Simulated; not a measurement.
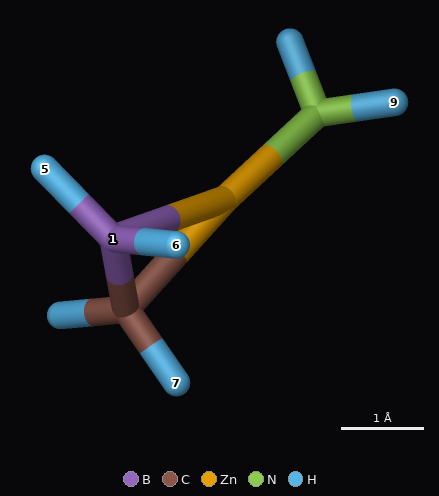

*The input geometry (stick view, seen at a tilt; atoms are numbered from 1 in the order of the input). Sticks mark near contacts.*

Bond lengths as drawn: B–C 1.50 Å, B–H 1.20 Å, B–Zn 2.48 Å, C–H 1.09 Å, C–Zn 1.99 Å, H–N 1.01 Å and N–Zn 1.82 Å.

# Run report: CH$_{6}$BNZn, molecular dynamics (part 1 of 2)

- system: CH$_{6}$BNZn
- method: RKS BLYP/def2-SVP

The geometry comes from this level: PBE0-D4/def2-TZVP. Figures and captions count atoms from 1; the log counts them from 0 in places.

**Input file**
```yaml
crystal:
  periodic: [false, false, false]
  atoms:
    - {symbol: B, position_ang: [-1.519503, -0.281552, -0.846485]}
    - {symbol: C, position_ang: [-0.478834, -1.298609, -0.485199]}
    - {symbol: Zn, position_ang: [0.615246, 0.135931, 0.346490]}
    - {symbol: N, position_ang: [1.805368, 1.232816, 1.168838]}
    - {symbol: H, position_ang: [-1.444889, 0.335423, -1.875880]}
    - {symbol: H, position_ang: [-2.390130, 0.009142, -0.069667]}
    - {symbol: H, position_ang: [-0.643721, -1.993126, 0.341160]}
    - {symbol: H, position_ang: [0.188002, -1.706583, -1.247619]}
    - {symbol: H, position_ang: [1.555569, 1.656958, 2.050096]}
    - {symbol: H, position_ang: [2.312912, 1.909600, 0.618265]}
basis:
  gaussian: {orbitals: def2-SVP}
hamiltonian: {xc: {name: BLYP}}
md: {timestep: 1 fs, n_steps: 20, ensemble: nvt_nose_hoover, temperature: 300, initial_velocities: maxwell_boltzmann, seed: 671}
```

Run on 4 threads of Arm Neoverse V1, 23 GiB of memory available, shared host.

Run as:
```bash
dft run in.yaml --threads 4 --pin off --events-out ev --progress --plain --max-ram 10444MiB
```

**Log**
```
Functional definition: BLYP
  name "BLYP"
  cite "Becke, Phys. Rev. A 38, 3098 (1988) doi:10.1103/PhysRevA.38.3098"
  cite "Lee, Yang & Parr, Phys. Rev. B 37, 785 (1988) doi:10.1103/PhysRevB.37.785"
  parameter beta = 0.0042
  parameter a = 0.04918
  parameter b = 0.132
  parameter c = 0.2533
  parameter d = 0.349
  exchange = b88_x(beta = beta)
  correlation = lyp_c(a = a, b = b, c = c, d = d)
1190 factors; their error is unknown
mean field evaluation 1: about -51686.9336 eV, gradient 1.1e2 eV
mean field evaluation 2: about -51606.0779 eV, gradient 1.9e2 eV
mean field evaluation 4: about -51708.3621 eV, gradient 3.7e1 eV
mean field evaluation 8: about -51711.4879 eV, gradient 1.0e-1 eV
mean field evaluation 16: about -51711.4382 eV, gradient 2.9e-4 eV
mean field -51711.43823267 eV, -1900.3603037787 hartree, gradient 4.8e-5 eV, S^2 0.000000; 0 other end points of the search recorded, 0 dependent functions left out
the calculation of the forces begins
reference -51711.43859166 eV, -1900.3603169716 hartree; 27, 27 occupied and 76, 76 virtual orbitals, 1190 factors
md step     0: t =     0.00 fs  T =   300.0 K  F+E_penalty+E_count = -51711.43823267 eV  E_kin = 0.310224 eV  conserved = -51711.12800867 eV  (28 SCF iters)
these checks for a lower state are left out or cut short: starts, cluster_reference, orbital_swaps, neighbouring_geometries, increment
1190 factors; their error is unknown
mean field -51711.42689709 eV, -1900.3598872040 hartree, gradient 9.3e-6 eV, S^2 0.000000; 0 other end points of the search recorded, 0 dependent functions left out
[... from here on the field's lines of each further geometry are left out, up to the last ...]
md step     1: t =     1.00 fs  T =   289.2 K  F+E_penalty+E_count = -51711.42689709 eV  E_kin = 0.299099 eV  conserved = -51711.12779866 eV  (31 SCF iters)
md step     2: t =     2.00 fs  T =   254.5 K  F+E_penalty+E_count = -51711.38891297 eV  E_kin = 0.263224 eV  conserved = -51711.12569230 eV  (31 SCF iters)
md step     3: t =     3.00 fs  T =   221.3 K  F+E_penalty+E_count = -51711.35382035 eV  E_kin = 0.228860 eV  conserved = -51711.12497274 eV  (32 SCF iters)
md step     4: t =     4.00 fs  T =   201.5 K  F+E_penalty+E_count = -51711.33390159 eV  E_kin = 0.208411 eV  conserved = -51711.12552367 eV  (32 SCF iters)
md step     5: t =     5.00 fs  T =   188.6 K  F+E_penalty+E_count = -51711.32113777 eV  E_kin = 0.195074 eV  conserved = -51711.12612777 eV  (32 SCF iters)
md step     6: t =     6.00 fs  T =   172.7 K  F+E_penalty+E_count = -51711.30482875 eV  E_kin = 0.178634 eV  conserved = -51711.12630153 eV  (31 SCF iters)
md step     7: t =     7.00 fs  T =   152.6 K  F+E_penalty+E_count = -51711.28280862 eV  E_kin = 0.157827 eV  conserved = -51711.12514141 eV  (31 SCF iters)
md step     8: t =     8.00 fs  T =   144.8 K  F+E_penalty+E_count = -51711.27309701 eV  E_kin = 0.149775 eV  conserved = -51711.12354584 eV  (31 SCF iters)
md step     9: t =     9.00 fs  T =   167.2 K  F+E_penalty+E_count = -51711.29727899 eV  E_kin = 0.172889 eV  conserved = -51711.12469688 eV  (31 SCF iters)
md step    10: t =    10.00 fs  T =   203.3 K  F+E_penalty+E_count = -51711.33766270 eV  E_kin = 0.210194 eV  conserved = -51711.12789151 eV  (32 SCF iters)
md step    11: t =    11.00 fs  T =   213.6 K  F+E_penalty+E_count = -51711.34891386 eV  E_kin = 0.220864 eV  conserved = -51711.12861786 eV  (31 SCF iters)
md step    12: t =    12.00 fs  T =   189.6 K  F+E_penalty+E_count = -51711.32113892 eV  E_kin = 0.196037 eV  conserved = -51711.12582210 eV  (32 SCF iters)
md step    13: t =    13.00 fs  T =   166.3 K  F+E_penalty+E_count = -51711.29462000 eV  E_kin = 0.171918 eV  conserved = -51711.12357054 eV  (32 SCF iters)
md step    14: t =    14.00 fs  T =   171.8 K  F+E_penalty+E_count = -51711.30169936 eV  E_kin = 0.177701 eV  conserved = -51711.12502299 eV  (32 SCF iters)
md step    15: t =    15.00 fs  T =   189.0 K  F+E_penalty+E_count = -51711.32201003 eV  E_kin = 0.195491 eV  conserved = -51711.12772706 eV  (32 SCF iters)
md step    16: t =    16.00 fs  T =   183.2 K  F+E_penalty+E_count = -51711.31591093 eV  E_kin = 0.189447 eV  conserved = -51711.12787472 eV  (32 SCF iters)
md step    17: t =    17.00 fs  T =   152.3 K  F+E_penalty+E_count = -51711.28094050 eV  E_kin = 0.157510 eV  conserved = -51711.12503904 eV  (29 SCF iters)
md step    18: t =    18.00 fs  T =   132.4 K  F+E_penalty+E_count = -51711.25802107 eV  E_kin = 0.136862 eV  conserved = -51711.12294925 eV  (31 SCF iters)
md step    19: t =    19.00 fs  T =   149.6 K  F+E_penalty+E_count = -51711.27719720 eV  E_kin = 0.154719 eV  conserved = -51711.12446603 eV  (31 SCF iters)
the calculation of the forces begins
reference -51711.31775660 eV, -1900.3558763649 hartree; 27, 27 occupied and 76, 76 virtual orbitals, 1190 factors
1190 factors; their error is unknown
mean field evaluation 192: about -51711.3174 eV, gradient 9.6e-3 eV
mean field -51711.31739153 eV, -1900.3558629487 hartree, gradient 1.1e-5 eV, S^2 0.000000; 1 other end points of the search recorded, 0 dependent functions left out
the calculation of the forces begins
reference -51711.31775660 eV, -1900.3558763649 hartree; 27, 27 occupied and 76, 76 virtual orbitals, 1190 factors
md step    20: t =    20.00 fs  T =   186.2 K  F+E_penalty+E_count = -51711.31739153 eV  E_kin = 0.192520 eV  conserved = -51711.12711089 eV  (29 SCF iters)
```

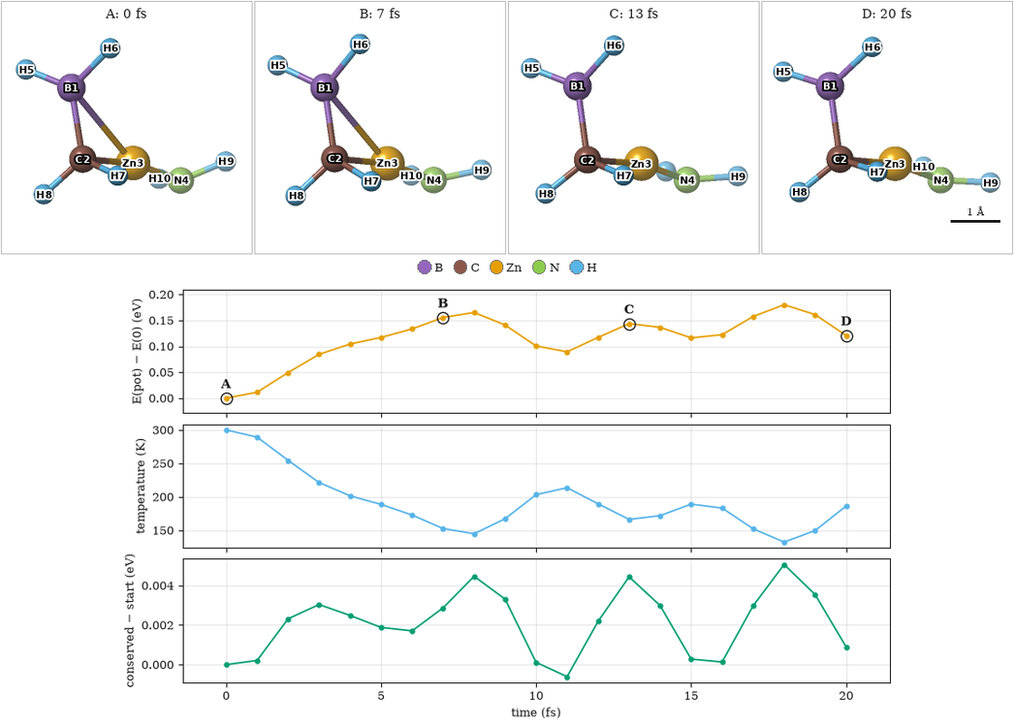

*Frames of the molecular dynamics (ball-and-stick, seen at a tilt) above the curves, on which the letters mark them.*

The trajectory kept here has 21 frames over 20 fs. The temperature starts at 300 K, ranges from 132 to 300 K and averages 176 K over the second half. The potential energy ends 0.121 eV above its first value. The conserved quantity stays within 0.0057 eV. After an unweighted best fit of the last frame on the first, the root-mean-square displacement is 0.18 Å, and H9 has moved furthest (0.37 Å).

```
Total energy: -51711.31775660 eV, -1900.3558763649 hartree
Atom 0 at    -1.563718    -0.290947    -0.898545 Å, force     0.709302    -0.019661     0.196439 eV/Å
Atom 1 at    -0.536995    -1.381709    -0.542916 Å, force    -0.857763     0.988912     1.289752 eV/Å
Atom 2 at     0.629480     0.144538     0.371566 Å, force    -0.625942    -0.613166    -0.394924 eV/Å
Atom 3 at     1.824216     1.279560     1.143762 Å, force     0.203807    -0.079715    -0.007220 eV/Å
Atom 4 at    -1.375111     0.324011    -1.959510 Å, force    -0.380565    -0.083844     0.370203 eV/Å
Atom 5 at    -2.417575     0.037166    -0.061558 Å, force     0.164907    -0.054650    -0.488008 eV/Å
Atom 6 at    -0.807927    -2.055362     0.333253 Å, force     0.538172     0.265992    -0.818867 eV/Å
Atom 7 at     0.103467    -1.767040    -1.336260 Å, force     0.359548    -0.482751    -0.144260 eV/Å
Atom 8 at     1.905830     1.439252     2.149361 Å, force    -0.116986    -0.053852     0.136992 eV/Å
Atom 9 at     2.151141     2.116515     0.659125 Å, force     0.005519     0.132736    -0.140106 eV/Å
Dipole moment:     0.323228     0.057119     0.244750 e Å
```

**Trajectory as extended XYZ (Å, eV, eV/Å), 20 of the 21 frames kept, from step=0 to step=20**
```
10
Properties=species:S:1:pos:R:3:forces:R:3 step=0 time_fs=0.0 energy=-51711.43823 temperature=300.0
B    -1.5195   -0.2816   -0.8465   -0.0993   0.1037  -0.0321
C    -0.4788   -1.2986   -0.4852    0.0273  -0.0090   0.0128
Zn    0.6152    0.1359    0.3465   -0.0671   0.0576  -0.0258
N     1.8054    1.2328    1.1688    0.0663  -0.6637  -0.0788
H    -1.4449    0.3354   -1.8759   -0.0091   0.1879  -0.3453
H    -2.3901    0.0091   -0.0697   -0.3091   0.0853   0.2274
H    -0.6437   -1.9931    0.3412   -0.0963  -0.3705   0.3937
H     0.1880   -1.7066   -1.2476    0.3139  -0.2291  -0.3886
H     1.5556    1.6570    2.0501   -0.1856   0.3272   0.6335
H     2.3129    1.9096    0.6183    0.3590   0.5105  -0.3969
10
Properties=species:S:1:pos:R:3:forces:R:3 step=1 time_fs=1.0 energy=-51711.42690 temperature=289.2
B    -1.5169   -0.2812   -0.8482   -0.4251   0.1351   0.0515
C    -0.4863   -1.3030   -0.4876    0.5478   0.2170  -0.7148
Zn    0.6170    0.1373    0.3485   -0.2123  -0.0928  -0.1367
N     1.8026    1.2324    1.1655    0.2711  -0.0279   0.1648
H    -1.4624    0.3362   -1.8752    0.0843   0.2042  -0.4101
H    -2.4095    0.0113   -0.0857   -0.1360   0.0330   0.2036
H    -0.6227   -1.9953    0.3182   -0.3177  -0.7824   1.0395
H     0.1831   -1.7362   -1.2490    0.1308   0.0361  -0.2385
H     1.5682    1.6424    2.0738    0.0075   0.1174   0.0329
H     2.3098    1.9180    0.6011    0.0496   0.1603   0.0078
10
Properties=species:S:1:pos:R:3:forces:R:3 step=2 time_fs=2.0 energy=-51711.38891 temperature=254.5
B    -1.5147   -0.2808   -0.8499   -0.7640   0.2165   0.0769
C    -0.4934   -1.3072   -0.4906    0.9809   0.1443  -1.1087
Zn    0.6187    0.1387    0.3504   -0.3543  -0.2384  -0.2435
N     1.8000    1.2320    1.1622    0.4919   0.5932   0.4242
H    -1.4792    0.3388   -1.8785    0.1675   0.1670  -0.3822
H    -2.4302    0.0137   -0.0998    0.0703  -0.0257   0.1521
H    -0.6047   -2.0050    0.3051   -0.4440  -0.8969   1.3112
H     0.1794   -1.7655   -1.2526   -0.0724   0.3093  -0.0593
H     1.5808    1.6289    2.0978    0.1712  -0.0739  -0.5806
H     2.3072    1.9280    0.5840   -0.2473  -0.1953   0.4100
10
Properties=species:S:1:pos:R:3:forces:R:3 step=3 time_fs=3.0 energy=-51711.35382 temperature=221.3
B    -1.5132   -0.2801   -0.8515   -1.0686   0.3244   0.0296
C    -0.4997   -1.3113   -0.4945    1.2580  -0.2860  -0.9726
Zn    0.6203    0.1400    0.3523   -0.4850  -0.3763  -0.3405
N     1.7977    1.2320    1.1592    0.6582   0.9780   0.6004
H    -1.4943    0.3431   -1.8854    0.2396   0.0837  -0.2728
H    -2.4502    0.0159   -0.1125    0.2701  -0.0775   0.1003
H    -0.5910   -2.0233    0.3047   -0.4804  -0.5941   1.0783
H     0.1750   -1.7918   -1.2568   -0.2279   0.5329   0.0803
H     1.5951    1.6147    2.1162    0.2569  -0.1706  -0.9767
H     2.3023    1.9361    0.5708   -0.4209  -0.4146   0.6738
10
Properties=species:S:1:pos:R:3:forces:R:3 step=4 time_fs=4.0 energy=-51711.33390 temperature=201.5
B    -1.5126   -0.2792   -0.8531   -1.2919   0.4180  -0.0734
C    -0.5050   -1.3156   -0.4992    1.3747  -0.8728  -0.4545
Zn    0.6219    0.1413    0.3542   -0.5987  -0.5042  -0.4240
N     1.7959    1.2327    1.1567    0.7271   1.0444   0.6458
H    -1.5072    0.3482   -1.8949    0.3001  -0.0242  -0.1154
H    -2.4677    0.0174   -0.1241    0.4291  -0.1126   0.0684
H    -0.5818   -2.0473    0.3145   -0.4714  -0.0281   0.5216
H     0.1684   -1.8130   -1.2603   -0.2991   0.6705   0.1442
H     1.6119    1.5989    2.1253    0.2599  -0.1555  -1.0502
H     2.2933    1.9402    0.5640   -0.4298  -0.4355   0.7376
10
Properties=species:S:1:pos:R:3:forces:R:3 step=5 time_fs=5.0 energy=-51711.32114 temperature=188.6
B    -1.5132   -0.2779   -0.8548   -1.3959   0.4540  -0.1997
C    -0.5091   -1.3207   -0.5043    1.3364  -1.3235   0.1682
Zn    0.6233    0.1425    0.3560   -0.6932  -0.6208  -0.4936
N     1.7946    1.2341    1.1546    0.6838   0.7909   0.5445
H    -1.5171    0.3531   -1.9055    0.3474  -0.1306   0.0491
H    -2.4810    0.0177   -0.1352    0.5243  -0.1253   0.0675
H    -0.5772   -2.0715    0.3293   -0.4499   0.5372  -0.0686
H     0.1590   -1.8278   -1.2623   -0.2721   0.7050   0.1177
H     1.6311    1.5816    2.1243    0.1957  -0.0402  -0.7757
H     2.2801    1.9401    0.5643   -0.2767  -0.2468   0.5907
```

Run time: the run behind this (10 atoms in its input) took 23 s (wall time) on 4 threads of Arm Neoverse V1. The machine was shared with other jobs. The program was a development build.
